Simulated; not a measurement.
## Run report: C2H6Cl4Ge2N2, single-point calculation

System: C2H6Cl4Ge2N2 (cyclo-(Cl2GeNMe)2), multiplicity 3.
Method: UKS PBE0-D4/def2-TZVP.

The geometry comes from this level: PBE-D4/def2-SVP.

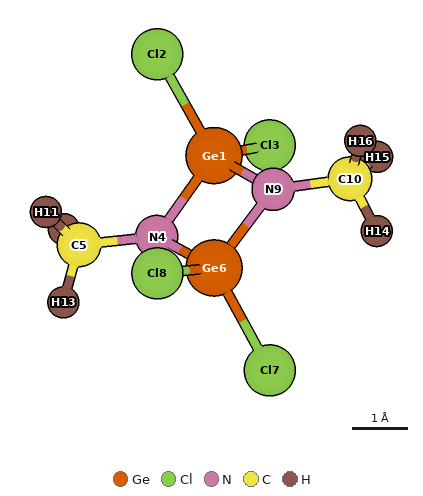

The structure (ball-and-stick view, seen at an oblique angle; atoms are numbered from 1 in the order of the input). Sticks mark near contacts.

### The input
```yaml
crystal:
  periodic: [false, false, false]
  atoms:
    - {symbol: Ge, position_ang: [0.106444, 0.367152, 1.279248]}
    - {symbol: Cl, position_ang: [1.026077, -0.794022, 2.860537]}
    - {symbol: Cl, position_ang: [-0.561918, 2.210202, 2.197280]}
    - {symbol: N, position_ang: [-1.111853, -0.595728, 0.266217]}
    - {symbol: C, position_ang: [-1.947859, -1.716746, 0.663468]}
    - {symbol: Ge, position_ang: [-0.108459, -0.374590, -1.277013]}
    - {symbol: Cl, position_ang: [-0.993738, 0.726438, -2.917237]}
    - {symbol: Cl, position_ang: [0.606595, -2.237813, -2.120615]}
    - {symbol: N, position_ang: [1.061893, 0.644354, -0.276394]}
    - {symbol: C, position_ang: [1.950848, 1.724508, -0.664681]}
    - {symbol: H, position_ang: [-1.374182, -2.637734, 0.912366]}
    - {symbol: H, position_ang: [-2.557675, -1.443086, 1.549090]}
    - {symbol: H, position_ang: [-2.660450, -1.967017, -0.149142]}
    - {symbol: H, position_ang: [1.711146, 2.082191, -1.688501]}
    - {symbol: H, position_ang: [1.834158, 2.595647, 0.014634]}
    - {symbol: H, position_ang: [3.018983, 1.416243, -0.649267]}
basis:
  gaussian: {orbitals: def2-TZVP, fitting: {mean_field: def2-universal-jkfit}}
magnetization: {spin_polarized: true, initial_magnetization: 2}
hamiltonian: {xc: pbe0, dispersion: d4}
scf: {omitted_lower_state_checks: [starts]}
output: {orbitals: {seedname: orbitals}}
```

Run as:
```bash
dft run in.yaml --threads 2 --pin off --events-out ev --progress --plain --max-ram 31744MiB --backend cuda --devices 0, --max-vram 18GiB
```

### Log
```
Functional definition: PBE0
  name "PBE0"
  cite "Adamo & Barone, J. Chem. Phys. 110, 6158 (1999) doi:10.1063/1.478522"
  cite "Perdew, Burke & Ernzerhof, Phys. Rev. Lett. 77, 3865 (1996) doi:10.1103/PhysRevLett.77.3865"
  parent pbe
  parameter a = 0.25
  parameter kappa = 0.804
  parameter beta = 0.06672455060314922
  exchange = (1 - a)*pbe_x(kappa = kappa, mu = beta*pi^2/3) + a*exact_x
  correlation = pbe_c(beta = beta)
these checks for a lower state are left out or cut short: starts
1456 factors; integrals over basis functions are off by at most 4.0e-1 eV
mean field evaluation 1: about -168227.8929 eV, gradient 6.5e1 eV
mean field evaluation 2: about -168169.9358 eV, gradient 1.2e2 eV
mean field evaluation 4: about -168243.6761 eV, gradient 2.6e1 eV
mean field evaluation 8: about -168247.5454 eV, gradient 2.8e0 eV
mean field evaluation 16: about -168247.5934 eV, gradient 2.5e-2 eV
mean field evaluation 32: about -168247.5934 eV, gradient 5.9e-5 eV
mean field -168247.59338064 eV, -6182.9850144236 hartree, gradient 1.1e-5 eV, S^2 2.018787; 0 other end points of the search recorded, 0 dependent functions left out
reference -168247.59342312 eV, -6182.9850159850 hartree; 83, 81 occupied and 321, 323 virtual orbitals, 1456 factors
Total energy: -168248.23529473 eV, -6183.0086043314 hartree
Checks for a lower state left out: starts
```

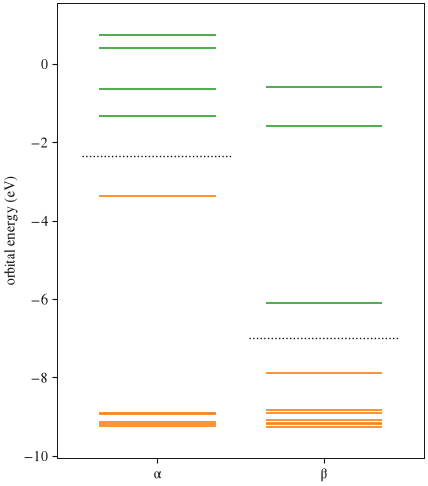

Orbital energies near the frontier for α and β spins; the dotted line parts filled from empty levels, and levels within 0.02 eV of each other stand side by side. α: highest filled −3.38 eV, lowest empty −1.34 eV, 2.04 eV apart; β: highest filled −7.89 eV, lowest empty −6.10 eV, 1.79 eV apart.

### Summary

```json
{"quantity": "outcome", "value": "converged"}
{"quantity": "total energy", "value": "−168248.2353 eV"}
{"quantity": "mean-field energy", "value": "−168247.5934 eV"}
{"quantity": "dispersion energy", "value": "−0.6419 eV"}
{"quantity": "⟨S²⟩", "value": "2.019"}
{"quantity": "SCF solution under orbital rotations", "value": "stable"}
{"quantity": "HOMO (either spin)", "value": "−3.38 eV"}
{"quantity": "LUMO (either spin)", "value": "−6.10 eV"}
{"quantity": "hardware", "value": "2 CPU threads, shared host"}
{"quantity": "wall time", "value": "8.5 s (CPU time 9.9 s)"}
{"quantity": "peak memory", "value": "0.96 GiB"}
```

Hardware used: one NVIDIA H100 GPU, with 2 threads of AMD EPYC 7R13. The machine and GPU were shared with other jobs. The program was a development build.
